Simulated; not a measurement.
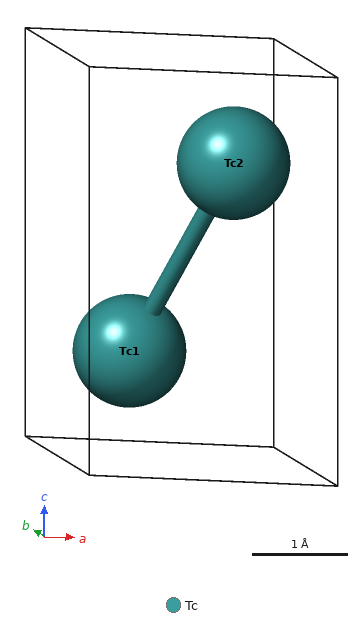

*The structure as given in the input (ball-and-stick view of the cell of the calculation, seen slightly off an axis; atoms are numbered from 1 in the order of the input).*

Field-gradient calculation, with input and output: Tc

System: Tc (P6₃/mmc, 2 atoms in the cell).
Method: DFT, LDA, PAW with the program's default frozen-core files, scalar-relativistic, no spin polarisation.

The structure derives from an entry of the Crystallography Open Database. It belongs to a series of runs on one base structure; here: volume scaled by 0.99, PAW files. Figures and captions count atoms from 1; the log counts them from 0 in places.

**Input file**
```yaml
crystal:
  lattice:
    - [2.7308362218, 0.0, 0.0]
    - [-1.3654181109, 2.3649735417, 0.0]
    - [0.0, 0.0, 4.38329086]
  atoms:
    - { symbol: Tc, position: [0.3333333333, 0.6666666667, 0.25] }
    - { symbol: Tc, position: [0.6666666667, 0.3333333333, 0.75] }
kpoints:
  mp_grid: { grid: [17, 17, 9] }
scf:
  occupations: { method: fermi_dirac, width: 0.08 }
hamiltonian:
  xc: lda
  pseudopotentials: { kind: paw }
output:
  forces: true
  stress: true
  eigenvalues: true
  efg: { contact_densities: true }
  write_density: true
  write_potential: true
  elf: true
  volumetric_format: npy
```

Run on 1 thread of Intel Xeon @ 2.90GHz (Ice Lake), 64 GiB of memory available, shared host.

Run as:
```bash
dft run input.yaml --threads 1 --pin off --max-ram 3072MiB --backend cpu --events-out ev --progress --plain --runs-dir out
```

**Output**
```
Tc: output.efg is read without spin–orbit coupling, which moves field gradients at and beside such atoms by some per cent and up to a factor of two; PAW files take it under magnetization.noncollinear and magnetization.spin_orbit
Engine: dft, x86_64-unknown-linux-gnu
Pseudopotentials: kind: paw
Pseudopotential: Tc, paw, valence charge 15, recommended cutoff 500 eV (normal), Tc.paw
Functional definition: SPW92
  exchange = slater_x
  correlation = pw_c
Crystal: 2 atoms, lattice volume = 28.309 Å³
Basis set: ecut = 500 eV, 699 PW (Γ)
Bands: 19, of which v1, the nominal top of the filled ones, is band 15 counted from 1 (14 counted from 0)
Symmetry: 24 space group operations
Space group: P63/mmc (ITA 194), of the structure as read, at distance tolerance 3.0e-5 Å
k-points: 165 of 2601
Non-local potential: Tc, projectors of the file, l = 0: 3, l = 1: 3, l = 2: 2, l = 3: 2
PAW form: soft (Blöchl's): semilocal exchange-correlation on the pseudo side does not see the compensation charge
PAW frozen core: Tc, regenerated for the run's functional, and the local potential with it (the file was generated under x = pbe(κ = 0.804, μ = 0.2195149727645171), c = pbe(β = 0.06672455060314922))
PAW one-centre angular grid: Tc, 590 points (default); XC on 64 Gauss nodes
Initial density: superposition of atomic densities (chi_scale 0.1, normalization cell)
Initial wavefunctions: pseudopotential atomic-orbital guess
Functional: x = slater, c = lda
SCF iter   1: F=—  HF=-10562.914120 eV  |F-HF|=—  |Δ(HF+E_count)|=         —  Δρ=5.87e-2  dr2=9.23e-1  ethr=3.10e-3  ⟨swp⟩=5.0  Hψ=12460  notcnv=0
preconditioner: auto → none  [metal: Δε(μ)=0.012 eV  Ē_g=5.337 eV  σ=0.080 eV  W_gap=0.04  n_scr=8 (ndim 8)  ℏωp=26.1 eV  f_vac=0.000  D(μ)=1.85/eV (n_scr^D=22)  sad-step TF]
SCF iter   2: F=—  HF=-10562.656291 eV  |F-HF|=—  |Δ(HF+E_count)|=   2.58e-1  Δρ=3.04e-2  dr2=2.41e-1  ethr=3.08e-3  ⟨swp⟩=2.1  Hψ=5072  notcnv=0
SCF iter   3: F=—  HF=-10562.568363 eV  |F-HF|=—  |Δ(HF+E_count)|=   8.79e-2  Δρ=2.10e-3  dr2=6.98e-4  ethr=8.02e-4  ⟨swp⟩=2.9  Hψ=6047  notcnv=0
SCF iter   4: F=—  HF=-10562.568261 eV  |F-HF|=—  |Δ(HF+E_count)|=   1.02e-4  Δρ=1.81e-4  dr2=8.91e-6  ethr=2.33e-6  ⟨swp⟩=2.1  Hψ=4802  notcnv=0
SCF iter   5: F=—  HF=-10562.568259 eV  |F-HF|=—  |Δ(HF+E_count)|=   2.67e-6  Δρ=3.48e-5  dr2=2.23e-7  ethr=2.97e-8  ⟨swp⟩=2.1  Hψ=4452  notcnv=0
SCF iter   6: F=-10562.568259 eV  HF=-10562.568259 eV  |F-HF|=3.09e-9  |Δ(HF+E_count)|=   6.03e-8  Δρ=7.49e-6  dr2=9.04e-9  ethr=3.33e-10  ⟨swp⟩=8.3  Hψ=19222  notcnv=0
SCF 1 converged in 6 iterations: F = -10562.568259 eV  dr2 = 9.04e-9
  greatest PAW one-centre occupation: 0.991 electrons in one spin orbital (limit 2), on the Tc atom at site 1 (counted from 0), in its partial waves of l = 0
```

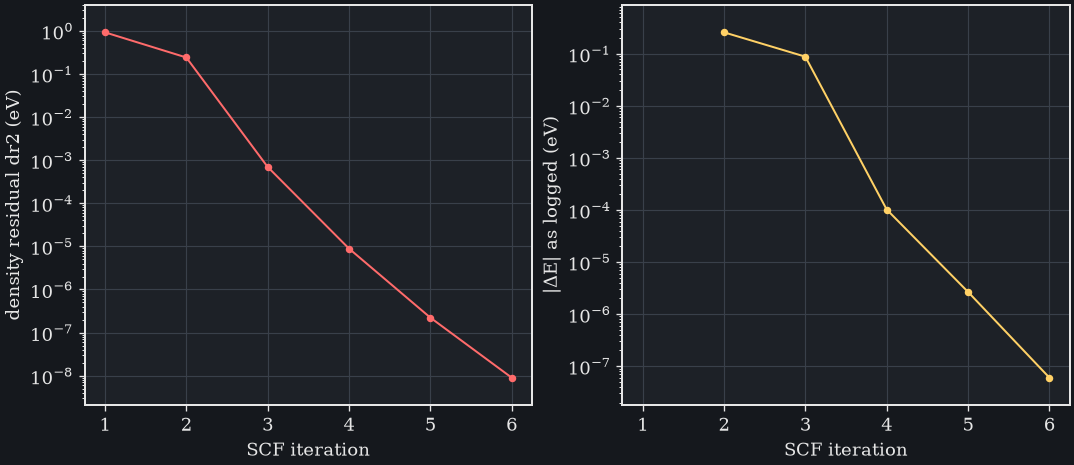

*Convergence of the self-consistent field: density residual dr2 and size of the energy change against the SCF iteration.*

The residual falls at every step.

```
SCF converged after 6 iterations
Free energy (F): -10562.568259 eV
Harris-Foulkes:  -10562.568259 eV  (|F-HF|=3.09e-9)
Internal energy: -10562.527087 eV  (E = F + TS)
E sigma→0 (E₀):  -10562.547673 eV
Entropy (-TS):   -0.041171 eV (-20.586 meV/atom)
Fermi energy:    22.347144 eV
--- Per-component energies (eV) ---
  E_band       = -95.726498
  E_kinetic    = 1246.798098
  E_local      = -2359.185791  (includes V_loc(G=0)·N_el)
  E_nonlocal   = 585.905610
  E_hartree    = 634.140580
  E_xc         = -475.572119
  E_vxc        = -588.370816  (∫ρ·V_xc dr)
  E_paw        = -6327.473021  (= ΣΔE_a)
  E_vpaw       = -249.152137  (= ΣTr[D̂ρ^β])
  E_aug_tail   = 0.000011  (compensation charges beyond the density's cutoff)
  E_ewald      = -3868.163898
  E_core_change = 1.023442  (= ΣΔE_core)
  E_smearing   = -0.041171  (= −TS)
  E_closure    = 0.000000  (closes the sum)
  Σ components = -10562.568259   (vs F -10562.568259, Δ=0.00e0)
--- Forces (eV/Å), atoms counted from 1 ---
  atom   1  Tc     0.00000000     0.00000000     0.00000000
  atom   2  Tc    -0.00000000    -0.00000000     0.00000000
  max |Σ_I F_I| component: 4.63e-18 eV/Å
--- Stress (GPa, compression-positive) ---
       -8.157859      -0.000000       0.000000
       -0.000000      -8.157859       0.000000
        0.000000       0.000000      -9.845987
  P = ⅓ Tr σ = -8.7206 GPa (-87.206 kbar)
--- PAW observables at the nuclei: V_zz in 10²¹ V/m², potentials from the cell's mean, atoms counted from 1 ---
  atom   1  Tc V_zz =    -1.671385   η = 0.0000   by run symmetry: allowed
            electrostatic potential = -6586.413398 V   contact ρ = 679766.286488 e/Å³
  atom   2  Tc V_zz =    -1.671385   η = 0.0000   by run symmetry: allowed
            electrostatic potential = -6586.413398 V   contact ρ = 679766.286488 e/Å³
--- Band table (eV; the first three rows and the last of 165) ---
  k-point 0: bands = ["-44.2867", "-44.0328", "-16.9956", "-15.8343", "-15.8343", "-15.6404", "-15.6404", "-15.6028", "14.9711", "16.8435", "20.7680", "20.7680", "20.8285", "21.4996", "21.4996", "22.2263", "22.2263", "24.0707", "24.9398"]
  k-point 1: bands = ["-44.2792", "-44.0406", "-16.9559", "-15.8285", "-15.8285", "-15.6474", "-15.6463", "-15.6463", "15.1094", "16.8864", "20.6965", "20.6965", "20.7550", "21.4164", "21.4164", "22.4140", "22.4140", "23.6595", "24.9501"]
  k-point 2: bands = ["-44.2575", "-44.0631", "-16.8409", "-15.8119", "-15.8119", "-15.7749", "-15.6633", "-15.6633", "15.5033", "16.9953", "20.5653", "20.5781", "20.5781", "21.2063", "21.2063", "22.6806", "22.8671", "22.8671", "24.9325"]
  k-point 164: bands = ["-43.9963", "-43.9933", "-16.7228", "-16.7120", "-16.4366", "-16.3641", "-15.8627", "-15.8499", "18.2811", "18.4191", "18.9899", "19.2113", "20.5293", "20.5912", "22.1773", "22.4696", "24.9835", "25.0932", "31.4312"]
```

**File rho_z.tsv**
```
# z_ang	rho[e/angstrom^3]
# format = dft-planar-average/11
# lattice	2.730836222	0.000000000	0.000000000
# lattice	-1.365418111	2.364973542	0.000000000
# lattice	0.000000000	0.000000000	4.383290860
# sites	2
# site	43	0.000000000	1.576649028	1.095822715
# site	43	1.365418111	0.788324514	3.287468145
0.000000	3.524414e-1
0.136978	3.770934e-1
0.273956	4.652232e-1
0.410934	6.532151e-1
0.547911	9.625250e-1
0.684889	1.342308e0
0.821867	1.673500e0
0.958845	1.866341e0
1.095823	1.922976e0
1.232801	1.866341e0
1.369778	1.673500e0
1.506756	1.342308e0
1.643734	9.625250e-1
1.780712	6.532151e-1
1.917690	4.652232e-1
2.054668	3.770934e-1
2.191645	3.524414e-1
2.328623	3.770934e-1
2.465601	4.652232e-1
2.602579	6.532151e-1
2.739557	9.625250e-1
2.876535	1.342308e0
3.013512	1.673500e0
3.150490	1.866341e0
3.287468	1.922976e0
3.424446	1.866341e0
3.561424	1.673500e0
3.698402	1.342308e0
3.835380	9.625250e-1
3.972357	6.532151e-1
4.109335	4.652232e-1
4.246313	3.770934e-1
```

**File v_z.tsv**
```
# z_ang	v_es[eV]	v_tot[eV]
# format = dft-planar-average/11
# xc	lda
# density_cutoff_ev	2000
# datasets	Tc=:simpson_from_first_knot:soft:shift=-1223992
# lattice	2.730836222	0.000000000	0.000000000
# lattice	-1.365418111	2.364973542	0.000000000
# lattice	0.000000000	0.000000000	4.383290860
# sites	2
# site	43	0.000000000	1.576649028	1.095822715
# site	43	1.365418111	0.788324514	3.287468145
0.000000	2.087659e1	9.423069e0
0.136978	2.029652e1	8.657954e0
0.273956	1.837370e1	6.174525e0
0.410934	1.460071e1	1.496971e0
0.547911	8.828257e0	-5.394328e0
0.684889	1.905476e0	-1.344210e1
0.821867	-4.566240e0	-2.083545e1
0.958845	-9.063998e0	-2.591120e1
1.095823	-1.066106e1	-2.769975e1
1.232801	-9.063998e0	-2.591120e1
1.369778	-4.566240e0	-2.083545e1
1.506756	1.905476e0	-1.344210e1
1.643734	8.828257e0	-5.394328e0
1.780712	1.460071e1	1.496971e0
1.917690	1.837370e1	6.174525e0
2.054668	2.029652e1	8.657954e0
2.191645	2.087659e1	9.423069e0
2.328623	2.029652e1	8.657954e0
2.465601	1.837370e1	6.174525e0
2.602579	1.460071e1	1.496971e0
2.739557	8.828257e0	-5.394328e0
2.876535	1.905476e0	-1.344210e1
3.013512	-4.566240e0	-2.083545e1
3.150490	-9.063998e0	-2.591120e1
3.287468	-1.066106e1	-2.769975e1
3.424446	-9.063998e0	-2.591120e1
3.561424	-4.566240e0	-2.083545e1
3.698402	1.905476e0	-1.344210e1
3.835380	8.828257e0	-5.394328e0
3.972357	1.460071e1	1.496971e0
4.109335	1.837370e1	6.174525e0
4.246313	2.029652e1	8.657954e0
```

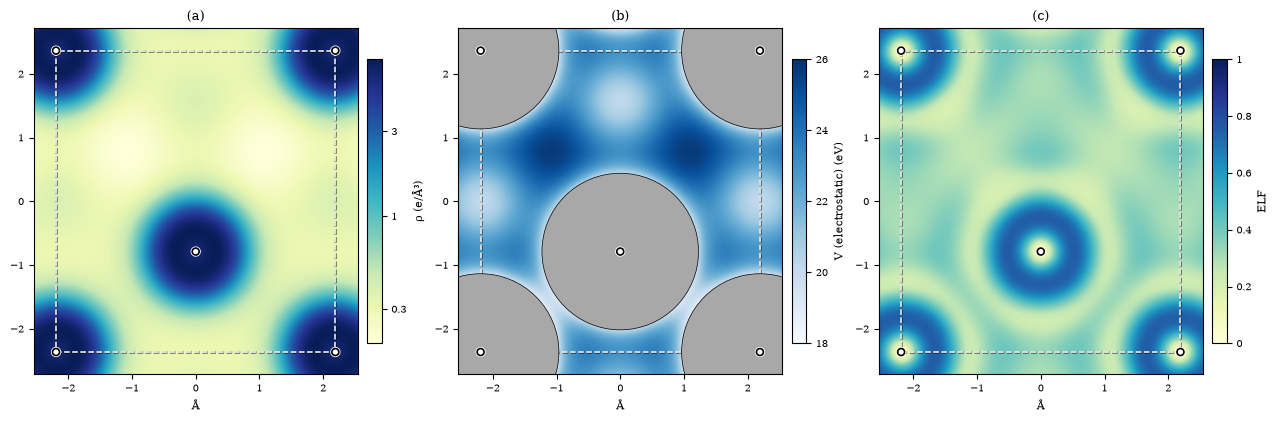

*(a) valence electron density; (b) electrostatic potential energy of an electron; (c) ELF on the (110) plane of the conventional cell. Circles mark the nuclei in the plane (Tc). Grey discs, where drawn, cover atomic cores.*

Tc–Tc (2.70 Å): the density is about 0.4 e/Å³ at the midpoint; the ELF is about 0.30 at the midpoint (no shared electron pair). Away from the nuclei the density in this plane falls to 0.19 e/Å³ at its lowest. The strong features right at Tc lie inside the PAW spheres (semicore, d or f shells) and say nothing about bonding. Outside the cores the potential energy rises away from the atoms and is highest about 1.9 Å from the nearest atoms; outside the discs it spans about 7 eV, and its zero is arbitrary. In a PAW calculation such maps are meaningful between the atoms, not at the nuclei.

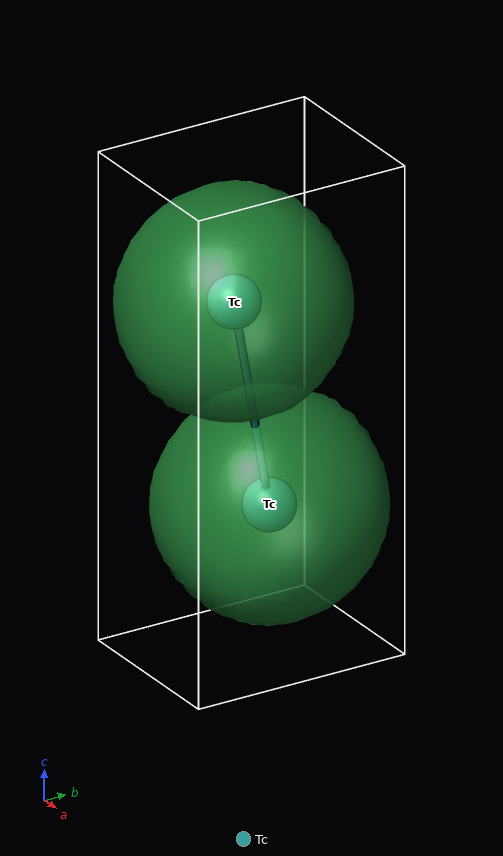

*Isosurface of the valence electron density at 0.6 e/Å³ (green), seen slightly off an axis. Sticks mark near contacts. The outline is the cell set on symmetry axes.*

At this value the density breaks into separate islands; it holds about 75 % of the electrons treated as valence (semicore included). It is pinched off along the Tc–Tc (2.70 Å) contacts. On the grid the lowest density along these lines, outside the cores, is 0.4 e/Å³ (Tc–Tc, 2.70 Å).

**Results in brief**

| quantity | value |
| --- | --- |
| outcome | converged |
| space group (tolerance 0.01 Å) | P6₃/mmc (194) |
| electrons treated | 30 |
| free energy | −10562.5683 eV |
| Fermi energy | 22.347 eV |
| pressure | −8.72 GPa |
| field gradient V_zz (10²¹ V/m²) | Tc −1.67, Tc −1.67 |
| largest force (length of the vector) | under 0.001 eV/Å |
| wall time | 6.2 s |
| peak memory | 0.4 GiB |

**Notes**

Warnings of the run: the field gradients leave out spin–orbit coupling. The cell is under a tension of 8.7 GPa at this level, so it is not at its equilibrium volume.
